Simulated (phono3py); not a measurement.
# SrCl₂: how well the lattice conducts heat

SrCl₂ in the cubic space group Fm3̄m, a = 7.039 Å. PBE force constants from phono3py with Quantum ESPRESSO, conductivity by phono3py; third-order terms from a 2 × 2 × 2 supercell, between atoms up to 3.7 Å apart, 15 × 15 × 15 phonon wavevectors.

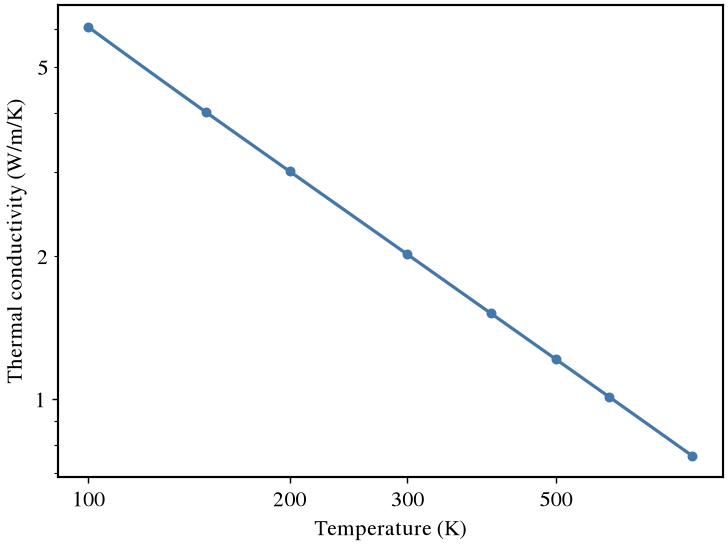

At 300 K the lattice conducts 2.0 W/m/K. From 300 K up the conductivity falls as T to the power −0.99, close to the 1/T that scattering between three phonons gives. Three-phonon scattering and scattering by natural isotopes are included in the relaxation-time approximation, which counts normal processes as resistive and so tends to lie low. Four-phonon processes, which would lower the values, aren't included, nor are surfaces and defects, which limit real samples at low temperature.

Values given without a source come from calculations.

Run time: 5.1 s on 8 threads of Arm Neoverse V2, shared host (phono3py, three-phonon scattering from given force constants, PBE, SrCl2, 3 atoms in the unit cell, supercell 2×2×2, third-order supercell 2×2×2, dense mesh 15×15×15). The earlier runs whose files it reads are not counted.

[This study's Quantum ESPRESSO runs used version 7.5.]
